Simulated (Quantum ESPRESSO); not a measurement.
# Bands by layer and vacuum level of bilayer T-MgBr2, part 4 of 6

Wanted: the bands by layer, the work function or ionisation potential, and valence spectra of bilayer T-MgBr2.

Quantum ESPRESSO 7.5; DFT, PBEsol, plane waves, ultrasoft GBRV pseudopotentials, scalar-relativistic (the session's first sound run).

So far, gap on the k-mesh (eV): step 2 (the crystal that the slab is cut from) 4.12.

## (6) Bands by layer

The bands are solved at chosen points on the fixed potential, and their plane-wave coefficients give each state's share by layer.

bands.in

```
&control
  calculation = 'bands'
  prefix = 'pes'
  outdir = './tmp'
  pseudo_dir = './pp'
  verbosity = 'high'
/
&system
  ibrav = 0
  nat = 6
  ntyp = 2
  ecutwfc = 40.0
  ecutrho = 200.0
  occupations = 'smearing'
  nbnd = 34
  smearing = 'fd'
  degauss = 0.00147
/
&electrons
  conv_thr = 3.6e-08
  mixing_beta = 0.3
  electron_maxstep = 120
  mixing_mode = 'local-TF'
  diago_full_acc = .true.
/
ATOMIC_SPECIES
Br 79.9040 br_pbesol_v1.4.uspp.F.UPF
Mg 24.3050 mg_pbesol_v1.4.uspp.F.UPF
CELL_PARAMETERS angstrom
 3.810000230 0.000000000 0.000000000
 -1.905000110 3.299555450 0.000000000
 0.000000000 0.000000000 24.390002210
ATOMIC_POSITIONS crystal
Br 0.333333330 0.666666670 0.689750340
Mg 0.000000000 0.000000000 0.628166870
Br 0.666666670 0.333333330 0.566733790
Br 0.333333330 0.666666670 0.433266210
Mg 0.000000000 0.000000000 0.371833130
Br 0.666666670 0.333333330 0.310249660
K_POINTS crystal
48
 0.33333333 0.33333333 0.00000000 1
 0.31666667 0.31666667 0.00000000 1
 0.30000000 0.30000000 0.00000000 1
 0.28333333 0.28333333 0.00000000 1
 0.26666667 0.26666667 0.00000000 1
 0.25000000 0.25000000 0.00000000 1
 ! [... 40 more points ...]
 0.36666667 0.26666667 0.00000000 1
 0.35000000 0.30000000 0.00000000 1
```

Command:

```sh
> OMP_NUM_THREADS=1 mpirun -n 4 pw.x -nk 4 -in bands.in > bands.out
```

The log of the run:

```text
[banner, memory and clock lines left out]
Program PWSCF v.7.5 starts

          URL

     Atomic positions and unit cell read from directory:
     ./tmp/pes.save/

     Message from routine setup:
     using ibrav=0 with symmetry is DISCOURAGED, use correct ibrav instead

     G-vector sticks info

     bravais-lattice index     =            0
     lattice parameter (alat)  =       7.1999  a.u.
     unit-cell volume          =    2069.1352 (a.u.)^3
     number of atoms/cell      =            6
     number of atomic types    =            2
     number of electrons       =        48.00
     number of Kohn-Sham states=           34
     kinetic-energy cutoff     =      40.0000  Ry
     charge density cutoff     =     200.0000  Ry
     Exchange-correlation= SLA  PW   PSX  PSC
                           (   1   4  10   8   0   0   0)

     celldm(1)=   7.199857  celldm(2)=   0.000000  celldm(3)=   0.000000
     celldm(4)=   0.000000  celldm(5)=   0.000000  celldm(6)=   0.000000

     crystal axes: (cart. coord. in units of alat)
               a(1) = (   1.000000   0.000000   0.000000 )
               a(2) = (  -0.500000   0.866025   0.000000 )
               a(3) = (   0.000000   0.000000   6.401575 )

     reciprocal axes: (cart. coord. in units 2 pi/alat)
               b(1) = (  1.000000  0.577351 -0.000000 )
               b(2) = (  0.000000  1.154701  0.000000 )
               b(3) = (  0.000000 -0.000000  0.156212 )

     PseudoPot. # 1 for Br read from file:
     ./pp/br_pbesol_v1.4.uspp.F.UPF
     Pseudo is Ultrasoft + core correction, Zval =  7.0
     Generated by new atomic code, or converted to UPF format
     Using radial grid of  879 points,  6 beta functions with:
                l(1) =   0
                l(2) =   0
                l(3) =   1
                l(4) =   1
                l(5) =   2
                l(6) =   2
     Q(r) pseudized with  8 coefficients,  rinner =    1.200   1.200   1.200
                                                       1.200   1.200

     PseudoPot. # 2 for Mg read from file:
     ./pp/mg_pbesol_v1.4.uspp.F.UPF
     Pseudo is Ultrasoft, Zval = 10.0
     Generated by new atomic code, or converted to UPF format
     Using radial grid of  821 points,  7 beta functions with:
                l(1) =   0
                l(2) =   0
                l(3) =   0
                l(4) =   1
                l(5) =   1
                l(6) =   2
                l(7) =   2
     Q(r) pseudized with  8 coefficients,  rinner =    1.200   1.200   1.200
                                                       1.200   1.200

     atomic species   valence    mass     pseudopotential
     Br                7.00    79.90400     Br( 1.00)
     Mg               10.00    24.30500     Mg( 1.00)

     12 Sym. Ops., with inversion, found

                                    s                        frac. trans.

      isym =  1     identity

 cryst.   s( 1) = (     1          0          0      )
                  (     0          1          0      )
                  (     0          0          1      )

 cart.    s( 1) = (  1.0000000  0.0000000  0.0000000 )
                  (  0.0000000  1.0000000  0.0000000 )
                  (  0.0000000  0.0000000  1.0000000 )

      isym =  2     180 deg rotation - cart. axis [1,0,0]

 cryst.   s( 2) = (     1          0          0      )
                  (    -1         -1          0      )
                  (     0          0         -1      )

 cart.    s( 2) = (  1.0000000 -0.0000000  0.0000000 )
                  (  0.0000000 -1.0000000  0.0000000 )
                  (  0.0000000  0.0000000 -1.0000000 )

      isym =  3     120 deg rotation - cryst. axis [0,0,1]

 cryst.   s( 3) = (     0          1          0      )
                  (    -1         -1          0      )
                  (     0          0          1      )

 cart.    s( 3) = ( -0.5000000 -0.8660258  0.0000000 )
                  (  0.8660250 -0.5000000  0.0000000 )
                  (  0.0000000  0.0000000  1.0000000 )

      isym =  4     120 deg rotation - cryst. axis [0,0,-1]

 cryst.   s( 4) = (    -1         -1          0      )
                  (     1          0          0      )
                  (     0          0          1      )

 cart.    s( 4) = ( -0.5000000  0.8660258  0.0000000 )
                  ( -0.8660250 -0.5000000  0.0000000 )
                  (  0.0000000  0.0000000  1.0000000 )

      isym =  5     180 deg rotation - cryst. axis [0,1,0]

 cryst.   s( 5) = (    -1         -1          0      )
[...]
cart.    s( 5) = ( -0.5000000 -0.8660258  0.0000000 )
[...]
isym =  6     180 deg rotation - cryst. axis [1,1,0]

 cryst.   s( 6) = (     0          1          0      )
[...]
cart.    s( 6) = ( -0.5000000  0.8660258  0.0000000 )
[...]
isym =  7     inversion

 cryst.   s( 7) = (    -1          0          0      )
[...]
cart.    s( 7) = ( -1.0000000 -0.0000000  0.0000000 )
[...]
isym =  8     inv. 180 deg rotation - cart. axis [1,0,0]

 cryst.   s( 8) = (    -1          0          0      )
[...]
cart.    s( 8) = ( -1.0000000  0.0000000  0.0000000 )
[...]
isym =  9     inv. 120 deg rotation - cryst. axis [0,0,1]

 cryst.   s( 9) = (     0         -1          0      )
[...]
cart.    s( 9) = (  0.5000000  0.8660258  0.0000000 )
[...]
isym = 10     inv. 120 deg rotation - cryst. axis [0,0,-1]

 cryst.   s(10) = (     1          1          0      )
[...]
cart.    s(10) = (  0.5000000 -0.8660258  0.0000000 )
[...]
isym = 11     inv. 180 deg rotation - cryst. axis [0,1,0]

 cryst.   s(11) = (     1          1          0      )
                  (     0         -1          0      )
                  (     0          0          1      )

 cart.    s(11) = (  0.5000000  0.8660258  0.0000000 )
                  (  0.8660250 -0.5000000  0.0000000 )
                  (  0.0000000  0.0000000  1.0000000 )

      isym = 12     inv. 180 deg rotation - cryst. axis [1,1,0]

 cryst.   s(12) = (     0         -1          0      )
                  (    -1          0          0      )
                  (     0          0          1      )

 cart.    s(12) = (  0.5000000 -0.8660258  0.0000000 )
                  ( -0.8660250 -0.5000000  0.0000000 )
                  (  0.0000000  0.0000000  1.0000000 )

   Cartesian axes

     site n.     atom                  positions (alat units)
         1        Br     tau(   1) = (  -0.0000000   0.5773500   4.4154885  )
[...]
k(    9) = (   0.2000000   0.3464103   0.0000000), wk =   0.0416667
        k(   10) = (   0.1833333   0.3175428   0.0000000), wk =   0.0416667
        k(   11) = (   0.1666667   0.2886753   0.0000000), wk =   0.0416667
        k(   12) = (   0.1500000   0.2598077   0.0000000), wk =   0.0416667
        k(   13) = (   0.1333333   0.2309402   0.0000000), wk =   0.0416667
        k(   14) = (   0.1166667   0.2020727   0.0000000), wk =   0.0416667
        k(   15) = (   0.1000000   0.1732052   0.0000000), wk =   0.0416667
        k(   16) = (   0.0833333   0.1443376   0.0000000), wk =   0.0416667
[...]
cryst. coord.
[...]
k(   41) = (   0.4666667   0.0666667   0.0000000), wk =   0.0416667
        k(   42) = (   0.4500000   0.1000000   0.0000000), wk =   0.0416667
        k(   43) = (   0.4333333   0.1333333   0.0000000), wk =   0.0416667
        k(   44) = (   0.4166667   0.1666667   0.0000000), wk =   0.0416667
        k(   45) = (   0.4000000   0.2000000   0.0000000), wk =   0.0416667
        k(   46) = (   0.3833333   0.2333333   0.0000000), wk =   0.0416667
        k(   47) = (   0.3666667   0.2666667   0.0000000), wk =   0.0416667
        k(   48) = (   0.3500000   0.3000000   0.0000000), wk =   0.0416667

     Dense  grid:    98847 G-vectors     FFT dimensions: (  36,  36, 216)

     Smooth grid:    70883 G-vectors     FFT dimensions: (  30,  30, 192)

     Dynamical RAM for                 wfc:       4.59 MB

     Dynamical RAM for     wfc (w. buffer):       4.59 MB

     Dynamical RAM for           str. fact:       3.02 MB

     Dynamical RAM for           local pot:       0.00 MB

     Dynamical RAM for          nlocal pot:      14.84 MB

     Dynamical RAM for                qrad:       3.03 MB

     Dynamical RAM for          rho,v,vnew:      10.93 MB

     Dynamical RAM for           G-vectors:       6.20 MB

     Dynamical RAM for          h,s,v(r/c):       0.21 MB

     Dynamical RAM for          <psi|beta>:       0.06 MB

     Dynamical RAM for                 psi:       9.17 MB

     Dynamical RAM for                hpsi:       9.17 MB

     Dynamical RAM for                spsi:       9.17 MB

     Dynamical RAM for      wfcinit/wfcrot:       9.20 MB

     Dynamical RAM for           addusdens:      79.94 MB

     The potential is recalculated from file :
     ./tmp/pes.save/charge-density

     negative rho (up, down):  9.309E-05 0.000E+00
     Starting wfcs are   26 randomized atomic wfcs +    8 random wfcs

     Band Structure Calculation
     Davidson diagonalization with overlap

     Computing kpt #:     1  of    12 on this pool
     c_bands:  1 eigenvalues not converged

     Computing kpt #:     2  of    12 on this pool
     c_bands:  1 eigenvalues not converged

     Computing kpt #:     3  of    12 on this pool
     c_bands:  1 eigenvalues not converged

     Computing kpt #:     4  of    12 on this pool
     c_bands:  1 eigenvalues not converged

     Computing kpt #:     5  of    12 on this pool

     Computing kpt #:     6  of    12 on this pool
     c_bands:  1 eigenvalues not converged

     Computing kpt #:     7  of    12 on this pool
     c_bands:  2 eigenvalues not converged

     Computing kpt #:     8  of    12 on this pool
     c_bands:  2 eigenvalues not converged

     Computing kpt #:     9  of    12 on this pool
     c_bands:  1 eigenvalues not converged

     Computing kpt #:    10  of    12 on this pool
     c_bands:  1 eigenvalues not converged

     Computing kpt #:    11  of    12 on this pool
     c_bands:  1 eigenvalues not converged

     Computing kpt #:    12  of    12 on this pool
     c_bands:  1 eigenvalues not converged

     ethr =  7.50E-11,  avg # of iterations =108.5

     End of band structure calculation

          k = 0.3333 0.5774 0.0000 (  8847 PWs)   bands (ev):

   -76.0566 -76.0566 -43.0151 -43.0151 -43.0151 -43.0151 -43.0137 -43.0137
   -15.2285 -15.2285 -15.2038 -15.2038  -5.3101  -5.2083  -4.8382  -4.8382
    -4.6443  -4.6443  -4.1664  -4.0088  -3.1083  -3.1083  -2.8013  -2.8013
     3.9099   4.3613   5.5055   5.5055   6.1657   6.1657   6.8937   7.4525
     7.6642   7.6662

          k = 0.3167 0.5485 0.0000 (  8843 PWs)   bands (ev):

   -76.0566 -76.0566 -43.0152 -43.0152 -43.0149 -43.0149 -43.0137 -43.0137
   -15.2427 -15.2335 -15.1988 -15.1977  -5.3218  -5.2394  -4.8495  -4.7968
    -4.6562  -4.6184  -4.1357  -3.9788  -3.1717  -3.0475  -2.8341  -2.7693
     3.9146   4.3457   5.4609   5.5497   6.1281   6.1795   6.8446   7.3947
     7.5631   7.6446

          k = 0.3000 0.5196 0.0000 (  8861 PWs)   bands (ev):

   -76.0566 -76.0566 -43.0153 -43.0153 -43.0147 -43.0147 -43.0137 -43.0137
   -15.2673 -15.2521 -15.1928 -15.1868  -5.3436  -5.2959  -4.8801  -4.7345
    -4.6480  -4.5495  -4.0563  -3.9004  -3.2395  -2.9947  -2.8606  -2.7380
     3.9323   4.3117   5.3912   5.6092   6.0722   6.1675   6.7544   7.2986
     7.4050   7.5316

          k = 0.2833 0.4907 0.0000 (  8855 PWs)   bands (ev):

   -76.0566 -76.0566 -43.0154 -43.0154 -43.0145 -43.0145 -43.0137 -43.0137
   -15.2991 -15.2782 -15.1898 -15.1780  -5.3587  -5.3424  -4.9099  -4.7466
    -4.5406  -4.4584  -3.9471  -3.7920  -3.3050  -2.9840  -2.8473  -2.7095
     3.9656   4.2752   5.3120   5.6480   6.0255   6.1186   6.6559   7.2035
     7.2597   7.3710

          k = 0.2667 0.4619 0.0000 (  8841 PWs)   bands (ev):

[...]
7.2000   7.2141

          k = 0.2500 0.4330 0.0000 (  8845 PWs)   bands (ev):

[...]
7.0769   7.1861

          k = 0.2333 0.4041 0.0000 (  8845 PWs)   bands (ev):

[...]
6.9443   7.1073

          k = 0.2167 0.3753 0.0000 (  8831 PWs)   bands (ev):

[...]
6.7651   6.8686

          k = 0.2000 0.3464 0.0000 (  8805 PWs)   bands (ev):

[...]
6.5230   6.6767

          k = 0.1833 0.3175 0.0000 (  8811 PWs)   bands (ev):

[...]
6.2640   6.5689

          k = 0.1667 0.2887 0.0000 (  8821 PWs)   bands (ev):

[...]
6.2012   6.5632

          k = 0.1500 0.2598 0.0000 (  8831 PWs)   bands (ev):

[...]
6.2073   6.4996

          k = 0.1333 0.2309 0.0000 (  8823 PWs)   bands (ev):

[...]
6.1609   6.5248

          k = 0.1167 0.2021 0.0000 (  8829 PWs)   bands (ev):

[...]
6.0999   6.6179

          k = 0.1000 0.1732 0.0000 (  8835 PWs)   bands (ev):

[...]
k = 0.0833 0.1443 0.0000 (  8843 PWs)   bands (ev):

[...]
k = 0.4667 0.3464 0.0000 (  8874 PWs)   bands (ev):

[...]
6.9548   7.2746

          k = 0.4500 0.3753 0.0000 (  8856 PWs)   bands (ev):

[...]
6.8148   7.0731

          k = 0.4333 0.4041 0.0000 (  8860 PWs)   bands (ev):

[...]
6.7308   6.9839

          k = 0.4167 0.4330 0.0000 (  8860 PWs)   bands (ev):

[...]
6.7746   7.0281

          k = 0.4000 0.4619 0.0000 (  8856 PWs)   bands (ev):

[...]
6.9843   7.1278

          k = 0.3833 0.4907 0.0000 (  8858 PWs)   bands (ev):

[...]
7.2498   7.2765

          k = 0.3667 0.5196 0.0000 (  8847 PWs)   bands (ev):

   -76.0566 -76.0566 -43.0154 -43.0154 -43.0147 -43.0147 -43.0137 -43.0137
   -15.2593 -15.2456 -15.1954 -15.1910  -5.3701  -5.3246  -4.9030  -4.7137
    -4.6505  -4.5297  -4.0444  -3.8990  -3.2059  -3.0149  -2.8519  -2.7521
     3.9108   4.2684   5.4652   5.5426   6.0979   6.1049   6.5789   7.0656
     7.4634   7.4974

          k = 0.3500 0.5485 0.0000 (  8849 PWs)   bands (ev):

   -76.0566 -76.0566 -43.0152 -43.0152 -43.0149 -43.0149 -43.0137 -43.0137
   -15.2411 -15.2324 -15.1996 -15.1987  -5.3257  -5.2445  -4.8572  -4.7831
    -4.6627  -4.6147  -4.1338  -3.9782  -3.1639  -3.0542  -2.8306  -2.7730
     3.9120   4.3396   5.5021   5.5099   6.1423   6.1623   6.8098   7.3454
     7.6176   7.6262

     XML data file, pseudopotentials, collected wavefunctions

                                        0.00s GPU  (    1521 calls)
```

It took 90 s on 4 MPI ranks of Intel Xeon Platinum 8375C at 2.90GHz (Ice Lake), shared host; 6 min of CPU time.

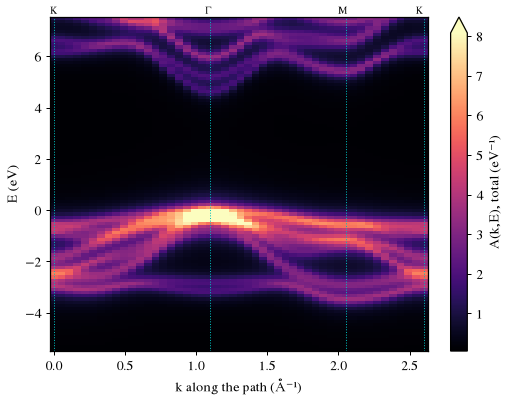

A(k,E), total over k along the path and E. Zero: valence-band maximum.

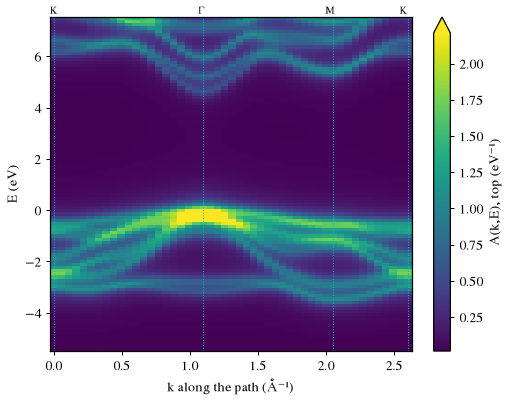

A(k,E), top over k along the path and E. Zero: valence-band maximum.

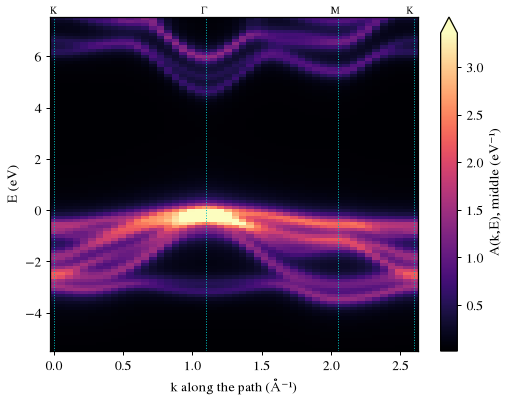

A(k,E), middle over k along the path and E. Zero: valence-band maximum.

Peaks of A(k,E) at the labelled points: for each region the eleven nearest the zero at most, each over 6 % of that point's highest, and the highest may be left out; weight and spread sum the levels within three half widths or 0.3 eV, so near peaks share levels. Peaks of the spectral function, the first 40 of 63 rows:

```csv
point,weight on,E (eV),A (1/eV),weight near the peak,rms spread of levels (eV)
K,total,-2.96,4.087,6,0.258
K,total,-2.5,5.945,7,0.354
K,total,-1.86,3.65,4,0.284
K,total,-0.82,4.449,4,0.153
K,total,-0.58,4.382,4,0.153
K,total,6.18,1.921,2,0.226
K,total,6.6,1.96,2,0.226
K,top,-2.96,1.184,1.771,0.262
K,top,-2.44,1.778,1.797,0.312
K,top,-1.88,1.028,1.224,0.278
K,top,-0.82,1.357,1.185,0.153
K,top,-0.6,1.257,1.185,0.153
K,top,6.18,0.652,0.706,0.225
K,top,6.6,0.714,0.706,0.225
K,middle,-2.96,1.561,2.234,0.252
K,middle,-2.54,2.273,2.234,0.252
K,middle,-1.84,1.498,1.437,0.283
K,middle,-0.8,1.573,1.473,0.153
K,middle,-0.58,1.691,1.473,0.153
K,middle,6.18,0.554,0.526,0.224
K,middle,6.6,0.476,0.526,0.224
Γ,total,-3.18,1.995,2,0.203
Γ,total,-2.8,2.017,2,0.203
Γ,total,-0.3,9.335,10,0.253
Γ,total,-0.08,9.369,9,0.162
Γ,total,4.64,1.889,2,0.29
Γ,total,5.22,2.036,2,0.29
Γ,total,5.96,3.444,2,0.011
Γ,top,-3.18,0.618,0.671,0.201
Γ,top,-2.8,0.719,0.671,0.201
Γ,top,-0.08,2.628,2.453,0.159
Γ,top,4.64,0.565,0.667,0.288
Γ,top,5.22,0.717,0.667,0.288
Γ,top,5.96,0.917,0.525,0.011
Γ,top,7.22,0.757,0.572,0.125
Γ,middle,-3.18,0.676,0.584,0.197
Γ,middle,-2.82,0.518,0.584,0.197
Γ,middle,-0.32,3.985,4.124,0.237
Γ,middle,-0.1,3.822,3.807,0.165
Γ,middle,4.64,0.667,0.579,0.278
```

States with weight above 0.08 nearest the zero at K of the zone, within the window kept, -3.5 to 7.6 eV (levels that the program groups as degenerate share a row):

```csv
E (eV),"weight, total","weight, top","weight, middle"
-3.05,1.00,0.27,0.43
-2.95,1.00,0.32,0.33
-2.58,2.00,0.51,0.90
-2.38,2.00,0.68,0.57
-1.90,1.00,0.29,0.40
-1.75,1.00,0.25,0.47
-0.85,2.00,0.63,0.66
-0.54,2.00,0.55,0.81
6.17,1.00,0.33,0.30
6.62,1.00,0.37,0.23
```

States with weight above 0.08 nearest the zero at Γ of the zone, within the window kept, -3.5 to 7.6 eV (levels that the program groups as degenerate share a row):

```
E (eV)  weight, total  weight, top  weight, middle
 -3.19           1.00         0.30            0.36
 -2.79           1.00         0.37            0.22
 -0.86           1.00         0.32            0.32
 -0.38           2.00         0.46            1.02
 -0.34           2.00         0.58            0.79
 -0.18           1.00         0.28            0.38
 -0.04           2.00         0.63            0.70
  0.00           2.00         0.51            0.92
  4.63           1.00         0.29            0.37
  5.21           1.00         0.37            0.21
```

States with weight above 0.08 nearest the zero at M of the zone, within the window kept, -3.5 to 7.6 eV (levels that the program groups as degenerate share a row):

| E (eV) | weight, total | weight, top | weight, middle |
| --- | --- | --- | --- |
| -2.99 | 1.00 | 0.33 | 0.32 |
| -2.80 | 1.00 | 0.29 | 0.38 |
| -1.46 | 1.00 | 0.28 | 0.40 |
| -1.20 | 1.00 | 0.24 | 0.48 |
| -1.12 | 1.00 | 0.35 | 0.27 |
| -1.12 | 1.00 | 0.30 | 0.36 |
| -0.65 | 1.00 | 0.26 | 0.42 |
| -0.61 | 1.00 | 0.32 | 0.32 |
| -0.51 | 1.00 | 0.30 | 0.37 |
| -0.41 | 1.00 | 0.24 | 0.48 |

(Continued in part 5 of 6.)

[Logs are printed without paths, hosts, clocks, repeated set-up lines and the standing remarks that a program may print on its own settings, such as how far it seeks lower states.]

[Hosts, paths, dates, database ids (printed as entryN), source tags and the programs' standing remarks are cut or masked in the printed files.]

[Maps of the electrostatic potential energy from the unnamed code leave out the sawtooth potential of an applied field or a dipole correction, so their vacuum need not be flat; work functions include it.]
